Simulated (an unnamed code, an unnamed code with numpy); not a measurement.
# TlBr: doping and the phonons, part 2 of 2

Wanted: phonon shifts of TlBr against carrier density.

unnamed code; DFT PBE, scalar-relativistic, plane waves, PAW.

So far, highest frequency (cm⁻¹): step 4 (phonons, charge -0.2 e/cell) 96.

### 8. Phonons, charge -0.02 e/cell

Input file input.yaml:

```yaml
crystal:
  lattice:
    - [3.98, 0.0, 0.0]
    - [0.0, 3.98, 0.0]
    - [0.0, 0.0, 3.98]
  atoms:
    - { symbol: Tl, position: [0.0, 0.0, 0.0] }
    - { symbol: Br, position: [0.5, 0.5, 0.5] }
total_charge: -0.02
kpoints:
  mp_grid: { grid: [8, 8, 8] }
hamiltonian:
  xc: pbe
scf:
  occupations: { method: fermi_dirac, width: 0.1 }
  n_extra_bands: 8
output:
  eigenvalues: true
phonons:
  method: dfpt
  qmesh: [2, 2, 2]
  temperatures: { t_max: 1000, t_step: 50 }
  qpath:
    path:
      - [[0.0, 0.0, 0.0], [0.0, 0.5, 0.0], [0.5, 0.5, 0.0], [0.0, 0.0, 0.0], [0.5, 0.5, 0.5], [0.0, 0.5, 0.0]]
      - [[0.5, 0.5, 0.5], [0.5, 0.5, 0.0]]
    npoints: 10
```

Launch:

```
dft run input.yaml --threads 4 --pin off --max-ram 8192MiB --backend cpu --events-out ev --progress --plain --runs-dir out
```

Numbers of over 12 decimals in the logs are rounded to 6 here.

The log of the run:

```text
[...]
Crystal: 2 atoms, lattice volume = 63.045 Å³
Basis set: ecut = 420 eV, 1237 PW (Γ), exchange–correlation on 54×54×54 points (8 copies of the dense FFT grid, shifted against one another)
Bands: 19, of which v1, the nominal top of the filled ones, is band 10 counted from 1 (9 counted from 0)
Symmetry: 48 space group operations
k-points: 35 of 512
[...]
k-point 34: bands = [... 6 lower, 2.4098, 3.2185, 3.2185, 3.2185, 7.2849, 7.2849, 7.2849, 17.9479, ... 5 higher]
[...]
ASR residual: 5.279e-5 → 0.000e0 eV/Å²; symmetrization residual: 5.452e-5 eV/Å²
  ASR residual per site (eV/Å²): 3.88e-5 5.28e-5
  Γ frequencies (cm⁻¹): 0.00 0.00 0.00 39.78 39.78 39.78
--- Phonons (arbitrary-q DFPT): 4 irreducible q on the 2×2×2 mesh ---
[...]
interpolated dispersion: 62 rows × 6 modes
[...]
[key lines of the parts left out:]
SCF converged after 9 iterations
Free energy (F): -14228.852973 eV
Fermi energy:    7.245729 eV
```

Run time: 21 s. Hardware: 4 threads of Arm Neoverse V2, shared host; peak memory 0.6 GiB.

No LO-TO term. Phonon branches along the path, in cm⁻¹:

```tsv
point	branch 1	branch 2	branch 3	branch 4	branch 5	branch 6
Γ	0	0	0	40	40	40
X	20	20	55	55	65	105
M	15	39	39	41	69	69
Γ	0	0	0	40	40	40
R	42	42	42	89	89	89
X	20	20	55	55	65	105
jump to R	42	42	42	89	89	89
M	15	39	39	41	69	69
```

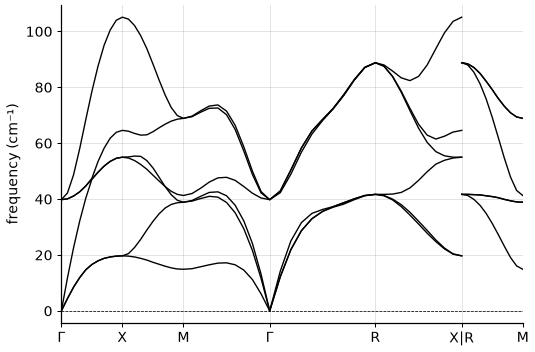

Phonon branches along the path.

Between step 4 and this run (charge -0.02 e/cell) the value for the highest frequency moves from 96 cm⁻¹ to 105 cm⁻¹ (+9 %).

### 9. Ground state, charge 0 e/cell

Against step 2, at the same geometry, the occupations, the smearing width and the band count change.

input.yaml, the sections that differ from step 8:

```yaml
output:
  forces: true
  stress: true
  eigenvalues: true
  populations: true
# crystal, kpoints, hamiltonian, scf: as in step 8
# total_charge: removed
# phonons: removed
```

The log of the run:

```text
[...]
Crystal: 2 atoms, lattice volume = 63.045 Å³
Basis set: ecut = 420 eV, 1237 PW (Γ), exchange–correlation on 54×54×54 points (8 copies of the dense FFT grid, shifted against one another)
Bands: 18, of which v1, the nominal top of the filled ones, is band 10 counted from 1 (9 counted from 0)
Symmetry: 48 space group operations
[...]
k-points: 35 of 512
[...]
k-point 1: bands = [... 6 lower, 0.3748, 3.9131, 3.9131, 3.9332, 10.9158, 12.1624, 12.1624, 12.2598, ... 4 higher]
  k-point 2: bands = [... 6 lower, 0.0542, 4.0822, 4.0822, 4.2319, 9.2341, 11.6403, 11.6403, 12.5383, ... 4 higher]
  k-point 34: bands = [... 6 lower, 2.4097, 3.2295, 3.2295, 3.2295, 7.2950, 7.2950, 7.2950, 17.9620, ... 4 higher]
--- Löwdin populations: 2 sites ---
  site symbol       q [e]
     0     Tl     12.7900
     1     Br      7.1818
  spilling = 0.001412 (of n_electrons = 20.000000)
[key lines of the parts left out:]
SCF converged after 10 iterations
Free energy (F): -14228.993959 eV
Fermi energy:    6.130172 eV
P = ⅓ Tr σ = 1.2289 GPa (12.289 kbar)
```

Run time: 0.79 s. Hardware: 4 threads; peak memory 0.33 GiB; 2.7 s of CPU time.

Against step 2 (now occupations Fermi-Dirac, smearing width 0.1 eV and charge 0 e/cell), the free energy stays within 0.05 meV an atom and the gap on the ground-state mesh stays at 1.86 eV.

### 10. Phonons, charge 0 e/cell

input.yaml, the sections that differ from step 9:

```yaml
output:
  eigenvalues: true
phonons:
  method: dfpt
  qmesh: [2, 2, 2]
  temperatures: { t_max: 1000, t_step: 50 }
  qpath:
    path:
      - [[0.0, 0.0, 0.0], [0.0, 0.5, 0.0], [0.5, 0.5, 0.0], [0.0, 0.0, 0.0], [0.5, 0.5, 0.5], [0.0, 0.5, 0.0]]
      - [[0.5, 0.5, 0.5], [0.5, 0.5, 0.0]]
    npoints: 10
# crystal, kpoints, hamiltonian, scf: as in step 9
```

The log of the run:

```text
[...]
Crystal: 2 atoms, lattice volume = 63.045 Å³
Basis set: ecut = 420 eV, 1237 PW (Γ), exchange–correlation on 54×54×54 points (8 copies of the dense FFT grid, shifted against one another)
Bands: 18, of which v1, the nominal top of the filled ones, is band 10 counted from 1 (9 counted from 0)
Symmetry: 48 space group operations
k-points: 35 of 512
[...]
optical modes at Γ + LO–TO along q̂ = [0.0000, 1.0000, 0.0000]:
      ω (cm⁻¹)  modes    IR ((D/Å)²/amu)
         36.94      2             3.5740
        106.63      1             1.7870
  optical modes at Γ + LO–TO along q̂ = [0.0000, 0.0000, 1.0000]:
      ω (cm⁻¹)  modes    IR ((D/Å)²/amu)
         36.94      2             3.5740
        106.63      1             1.7870
--- Phonons (arbitrary-q DFPT): 4 irreducible q on the 2×2×2 mesh ---
[...]
interpolated dispersion: 63 rows × 6 modes
[...]
[key lines of the parts left out:]
SCF converged after 11 iterations
Free energy (F): -14228.993959 eV
Fermi energy:    6.130175 eV
```

Wall time 29 s (4 threads); peak memory 0.6 GiB.

### 11. Self-consistent run, charge 0.02 e/cell

input.yaml, the sections that differ from step 10:

```yaml
total_charge: 0.02
output:
  forces: true
  stress: true
  eigenvalues: true
  populations: true
# crystal, kpoints, hamiltonian, scf: as in step 10
# phonons: removed
```

The log of the run:

```text
[...]
Crystal: 2 atoms, lattice volume = 63.045 Å³
Basis set: ecut = 420 eV, 1237 PW (Γ), exchange–correlation on 54×54×54 points (8 copies of the dense FFT grid, shifted against one another)
Bands: 18, of which v1, the nominal top of the filled ones, is band 10 counted from 1 (9 counted from 0)
Symmetry: 48 space group operations
[...]
k-points: 35 of 512
[...]
k-point 1: bands = [... 6 lower, 0.3800, 3.9046, 3.9046, 3.9259, 10.9210, 12.1676, 12.1676, 12.2671, ... 4 higher]
  k-point 2: bands = [... 6 lower, 0.0588, 4.0731, 4.0731, 4.2266, 9.2392, 11.6463, 11.6463, 12.5453, ... 4 higher]
  k-point 34: bands = [... 6 lower, 2.4161, 3.2222, 3.2222, 3.2222, 7.3041, 7.3041, 7.3041, 17.9643, ... 4 higher]
--- Löwdin populations: 2 sites ---
  site symbol       q [e]
     0     Tl     12.7811
     1     Br      7.1710
  spilling = 0.001395 (of n_electrons = 19.980000)
[key lines of the parts left out:]
SCF converged after 6 iterations
Free energy (F): -14229.099782 eV
Fermi energy:    5.179127 eV
P = ⅓ Tr σ = 1.1730 GPa (11.730 kbar)
```

It took 0.78 s on 4 threads; peak memory 0.34 GiB; 2.3 s of CPU time.

### 12. Phonons, charge 0.02 e/cell

input.yaml, the sections that differ from step 11:

```yaml
output:
  eigenvalues: true
phonons:
  method: dfpt
  qmesh: [2, 2, 2]
  temperatures: { t_max: 1000, t_step: 50 }
  qpath:
    path:
      - [[0.0, 0.0, 0.0], [0.0, 0.5, 0.0], [0.5, 0.5, 0.0], [0.0, 0.0, 0.0], [0.5, 0.5, 0.5], [0.0, 0.5, 0.0]]
      - [[0.5, 0.5, 0.5], [0.5, 0.5, 0.0]]
    npoints: 10
# crystal, total_charge, kpoints, hamiltonian, scf: as in step 11
```

The log of the run:

```text
[...]
Crystal: 2 atoms, lattice volume = 63.045 Å³
Basis set: ecut = 420 eV, 1237 PW (Γ), exchange–correlation on 54×54×54 points (8 copies of the dense FFT grid, shifted against one another)
Bands: 18, of which v1, the nominal top of the filled ones, is band 10 counted from 1 (9 counted from 0)
Symmetry: 48 space group operations
k-points: 35 of 512
[...]
k-point 34: bands = [... 6 lower, 2.4161, 3.2222, 3.2222, 3.2222, 7.3041, 7.3041, 7.3041, 17.9643, ... 4 higher]
[...]
ASR residual: 5.710e-5 → 0.000e0 eV/Å²; symmetrization residual: 4.885e-5 eV/Å²
  ASR residual per site (eV/Å²): 5.71e-5 2.44e-5
  Γ frequencies (cm⁻¹): 0.00 0.00 0.00 36.61 36.61 36.61
--- Phonons (arbitrary-q DFPT): 4 irreducible q on the 2×2×2 mesh ---
[...]
interpolated dispersion: 62 rows × 6 modes
[...]
[key lines of the parts left out:]
SCF converged after 9 iterations
Free energy (F): -14229.099782 eV
Fermi energy:    5.179128 eV
```

Elapsed: 20 s, on 4 threads; peak memory 0.58 GiB; 77 s of CPU time.

No LO-TO term. Phonon branches along the path, in cm⁻¹:

```tsv
point	branch 1	branch 2	branch 3	branch 4	branch 5	branch 6
Γ	0	0	0	37	37	37
X	19	19	53	53	65	104
M	13	38	39	39	68	68
Γ	0	0	0	37	37	37
R	41	41	41	88	88	88
X	19	19	53	53	65	104
jump to R	41	41	41	88	88	88
M	13	38	39	39	68	68
```

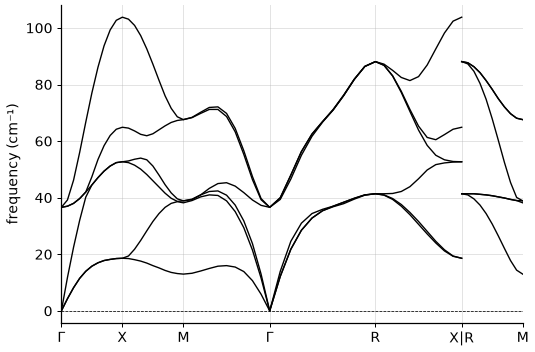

Phonon branches along the path.

The highest branch reaches 104 cm⁻¹ on this path, at X. No branch goes imaginary on this path.

### 13. Self-consistent run, charge 0.08 e/cell

input.yaml, the sections that differ from step 12:

```yaml
total_charge: 0.08
output:
  forces: true
  stress: true
  eigenvalues: true
  populations: true
# crystal, kpoints, hamiltonian, scf: as in step 12
# phonons: removed
```

The log of the run:

```text
[...]
Crystal: 2 atoms, lattice volume = 63.045 Å³
Basis set: ecut = 420 eV, 1237 PW (Γ), exchange–correlation on 54×54×54 points (8 copies of the dense FFT grid, shifted against one another)
Bands: 18, of which v1, the nominal top of the filled ones, is band 10 counted from 1 (9 counted from 0)
Symmetry: 48 space group operations
[...]
k-points: 35 of 512
[...]
k-point 1: bands = [... 6 lower, 0.3966, 3.8780, 3.8780, 3.9033, 10.9371, 12.1841, 12.1841, 12.2886, ... 4 higher]
  k-point 2: bands = [... 6 lower, 0.0734, 4.0445, 4.0445, 4.2099, 9.2551, 11.6649, 11.6649, 12.5660, ... 4 higher]
  k-point 34: bands = [... 6 lower, 2.4366, 3.1995, 3.1995, 3.1995, 7.3320, 7.3320, 7.3320, 17.9707, ... 4 higher]
--- Löwdin populations: 2 sites ---
  site symbol       q [e]
     0     Tl     12.7549
     1     Br      7.1383
  spilling = 0.001346 (of n_electrons = 19.920000)
[key lines of the parts left out:]
SCF converged after 6 iterations
Free energy (F): -14229.403854 eV
Fermi energy:    4.991170 eV
P = ⅓ Tr σ = 1.0352 GPa (10.352 kbar)
```

The job ended after 0.79 s (4 threads; peak memory 0.34 GiB; 2.3 s of CPU time).

### 14. Phonons, charge 0.08 e/cell

input.yaml, the sections that differ from step 13:

```yaml
output:
  eigenvalues: true
phonons:
  method: dfpt
  qmesh: [2, 2, 2]
  temperatures: { t_max: 1000, t_step: 50 }
  qpath:
    path:
      - [[0.0, 0.0, 0.0], [0.0, 0.5, 0.0], [0.5, 0.5, 0.0], [0.0, 0.0, 0.0], [0.5, 0.5, 0.5], [0.0, 0.5, 0.0]]
      - [[0.5, 0.5, 0.5], [0.5, 0.5, 0.0]]
    npoints: 10
# crystal, total_charge, kpoints, hamiltonian, scf: as in step 13
```

The log of the run:

```text
[...]
Crystal: 2 atoms, lattice volume = 63.045 Å³
Basis set: ecut = 420 eV, 1237 PW (Γ), exchange–correlation on 54×54×54 points (8 copies of the dense FFT grid, shifted against one another)
Bands: 18, of which v1, the nominal top of the filled ones, is band 10 counted from 1 (9 counted from 0)
Symmetry: 48 space group operations
k-points: 35 of 512
[...]
k-point 34: bands = [... 6 lower, 2.4367, 3.1996, 3.1996, 3.1996, 7.3320, 7.3320, 7.3320, 17.9710, ... 4 higher]
[...]
ASR residual: 6.096e-5 → 0.000e0 eV/Å²; symmetrization residual: 5.082e-5 eV/Å²
  ASR residual per site (eV/Å²): 4.02e-5 6.10e-5
  Γ frequencies (cm⁻¹): 0.00 0.00 0.00 34.94 34.94 34.94
--- Phonons (arbitrary-q DFPT): 4 irreducible q on the 2×2×2 mesh ---
[...]
interpolated dispersion: 62 rows × 6 modes
[...]
[key lines of the parts left out:]
SCF converged after 9 iterations
Free energy (F): -14229.403854 eV
Fermi energy:    4.991291 eV
```

Elapsed: 20 s, on 4 threads; peak memory 0.58 GiB.

No LO-TO term. The phonon branches at the labelled points (cm⁻¹):

```tsv
point	branch 1	branch 2	branch 3	branch 4	branch 5	branch 6
Γ	0	0	0	35	35	35
X	18	18	49	49	64	97
M	12	34	39	39	67	67
Γ	0	0	0	35	35	35
R	42	42	42	86	86	86
X	18	18	49	49	64	97
jump to R	42	42	42	86	86	86
M	12	34	39	39	67	67
```

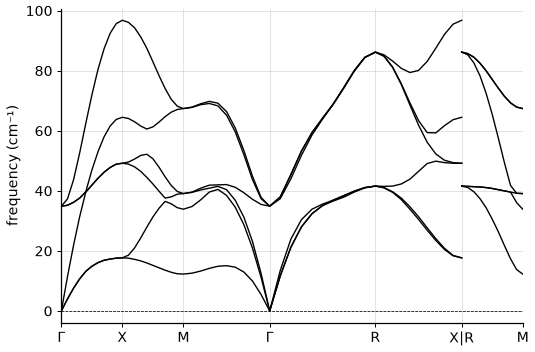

Phonon branches along the path.

On this path the spectrum ends at 96.8 cm⁻¹ (at X). No branch goes imaginary on this path.

### 15. Self-consistent run, charge 0.2 e/cell

input.yaml, the sections that differ from step 14:

```yaml
total_charge: 0.2
output:
  forces: true
  stress: true
  eigenvalues: true
  populations: true
# crystal, kpoints, hamiltonian, scf: as in step 14
# phonons: removed
```

The log of the run:

```text
[...]
Crystal: 2 atoms, lattice volume = 63.045 Å³
Basis set: ecut = 420 eV, 1237 PW (Γ), exchange–correlation on 54×54×54 points (8 copies of the dense FFT grid, shifted against one another)
Bands: 18, of which v1, the nominal top of the filled ones, is band 10 counted from 1 (9 counted from 0)
Symmetry: 48 space group operations
[...]
k-points: 35 of 512
[...]
k-point 1: bands = [... 6 lower, 0.4301, 3.8247, 3.8247, 3.8581, 10.9698, 12.2174, 12.2174, 12.3320, ... 4 higher]
  k-point 2: bands = [... 6 lower, 0.1024, 3.9875, 3.9875, 4.1766, 9.2877, 11.7023, 11.7023, 12.6076, ... 4 higher]
  k-point 34: bands = [... 6 lower, 2.4777, 3.1539, 3.1539, 3.1539, 7.3879, 7.3879, 7.3879, 17.9845, ... 4 higher]
--- Löwdin populations: 2 sites ---
  site symbol       q [e]
     0     Tl     12.7020
     1     Br      7.0732
  spilling = 0.001251 (of n_electrons = 19.800000)
[key lines of the parts left out:]
SCF converged after 7 iterations
Free energy (F): -14229.991799 eV
Fermi energy:    4.822464 eV
P = ⅓ Tr σ = 0.7486 GPa (7.486 kbar)
```

It took 0.84 s on 4 threads; peak memory 0.34 GiB.

### 16. Phonons, charge 0.2 e/cell

input.yaml, the sections that differ from step 15:

```yaml
output:
  eigenvalues: true
phonons:
  method: dfpt
  qmesh: [2, 2, 2]
  temperatures: { t_max: 1000, t_step: 50 }
  qpath:
    path:
      - [[0.0, 0.0, 0.0], [0.0, 0.5, 0.0], [0.5, 0.5, 0.0], [0.0, 0.0, 0.0], [0.5, 0.5, 0.5], [0.0, 0.5, 0.0]]
      - [[0.5, 0.5, 0.5], [0.5, 0.5, 0.0]]
    npoints: 10
# crystal, total_charge, kpoints, hamiltonian, scf: as in step 15
```

The log of the run:

```text
[...]
Crystal: 2 atoms, lattice volume = 63.045 Å³
Basis set: ecut = 420 eV, 1237 PW (Γ), exchange–correlation on 54×54×54 points (8 copies of the dense FFT grid, shifted against one another)
Bands: 18, of which v1, the nominal top of the filled ones, is band 10 counted from 1 (9 counted from 0)
Symmetry: 48 space group operations
k-points: 35 of 512
[...]
k-point 34: bands = [... 6 lower, 2.4776, 3.1540, 3.1540, 3.1540, 7.3878, 7.3878, 7.3878, 17.9847, ... 4 higher]
[...]
ASR residual: 6.346e-5 → 0.000e0 eV/Å²; symmetrization residual: 4.934e-5 eV/Å²
  ASR residual per site (eV/Å²): 6.35e-5 2.85e-5
  Γ frequencies (cm⁻¹): 0.00 0.00 0.00 30.40 30.40 30.40
--- Phonons (arbitrary-q DFPT): 4 irreducible q on the 2×2×2 mesh ---
[...]
interpolated dispersion: 62 rows × 6 modes
[...]
[key lines of the parts left out:]
SCF converged after 10 iterations
Free energy (F): -14229.991799 eV
Fermi energy:    4.822495 eV
```

Run time: 20 s. Hardware: 4 threads; peak memory 0.58 GiB.

No LO-TO term. Phonon branches along the path, in cm⁻¹:

```tsv
point	branch 1	branch 2	branch 3	branch 4	branch 5	branch 6
Γ	0	0	0	30	30	30
X	16	16	41	41	64	81
M	10	23	39	39	67	67
Γ	0	0	0	30	30	30
R	42	42	42	82	82	82
X	16	16	41	41	64	81
jump to R	42	42	42	82	82	82
M	10	23	39	39	67	67
```

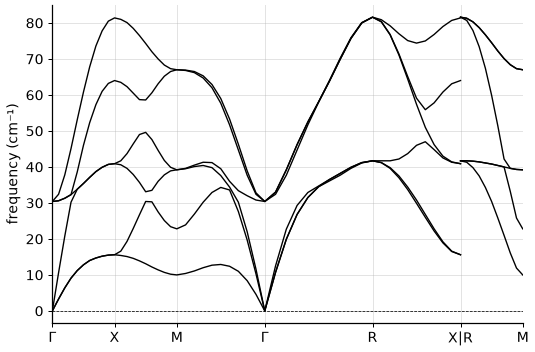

Phonon branches along the path.

For the highest frequency, step 4 gave 96 cm⁻¹; this run, with charge 0.2 e/cell, gives 81 cm⁻¹ (-16 %).

### 17. The series

This step: DFT PBE, scalar-relativistic, plane waves, PAW (unnamed code with numpy post-processing).

At the cell of the ground state; adiabatic phonons, no LO-TO term. Series, by row:

```tsv
cell charge x on a uniform background (positive: holes) (e/cell)	carriers (cm^-3)	pressure change (GPa)	gap between the band sets (eV)	Fermi level - valence top (eV)	largest force component (eV/Å)	highest Γ mode (cm⁻¹)	lowest optical Γ mode (cm⁻¹)	lowest mode off Γ (cm⁻¹)
-0.2	3.17e21	-0.337	1.816	2.607	0	50.3	50.3	20.7
-0.08	1.27e21	-0.156	1.839	2.387	0	43.5	43.5	16
-0.02	3.17e20	-0.04	1.852	2.097	0	39.8	39.8	14.9
0	0	0	1.855	-	0	36.9	36.9	13.1
0.02	3.17e20	-0.056	1.869	0.0296	0	36.6	36.6	13
0.08	1.27e21	-0.194	1.911	-0.1402	0	34.9	34.9	12.3
0.2	3.17e21	-0.48	1.995	-0.2728	0	30.4	30.4	10
```

Frequency against cell charge x on a uniform background (positive: holes):

```tsv
cell charge x on a uniform background (positive: holes) (e/cell)	highest Γ mode (cm⁻¹)	lowest optical Γ mode (cm⁻¹)	lowest mode off Γ (cm⁻¹)
-0.200	50.3	50.3	20.7
-0.080	43.5	43.5	16
-0.020	39.8	39.8	14.9
0.000	36.9	36.9	13.1
0.020	36.6	36.6	13
0.080	34.9	34.9	12.3
0.200	30.4	30.4	10
```

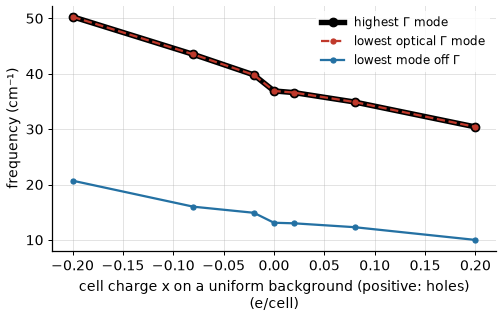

Frequency, plotted against cell charge x on a uniform background (positive: holes).

### 18. Summary of results

| Item | Value |
| --- | --- |
| cell charge x on a uniform background (positive: holes) (e/cell), first and last | -0.2 and 0.2 |
| pressure change (GPa), first and last | -0.337 and -0.48 |
| gap between the band sets (eV), first and last | 1.816 and 1.995 |
| Fermi level - valence top (eV), first and last | 2.607 and -0.2728 |
| highest Γ mode (cm⁻¹), first and last | 50.3 and 30.4 |
| lowest optical Γ mode (cm⁻¹), first and last | 50.3 and 30.4 |
| lowest mode off Γ (cm⁻¹), first and last | 20.7 and 10 |

In words: With electrons at 3.2e21 cm⁻³ the highest zone-centre frequency rises by 36.3 %. With holes at 3.2e21 cm⁻³ the highest zone-centre frequency falls by 17.6 %. The highest zone-centre frequency goes from 37 to 30 cm⁻¹ at the last point. The lowest frequency off the zone centre on the q-mesh goes from 13 to 10 cm⁻¹ at the last point. Frequencies are ranked by size, not followed by pattern, so where modes cross a single mode can soften far more than these figures show. The ions stay at the places of the neutral crystal. The added charge is neutralised by a uniform background, so no dopant atoms are present, and the pressure of such a cell depends on that convention. Spin–orbit coupling is left out, which can shift and split bands of the heavier elements.

[Launcher and loader lines and one remark on files are left out of these logs.]

[Logs are printed without paths, hosts, clocks, repeated set-up lines and the standing remarks that a program may print on its own settings, such as how far it seeks lower states.]

[Hosts, paths, dates, database ids (printed as entryN), source tags and the programs' standing remarks are cut or masked in the printed files.]
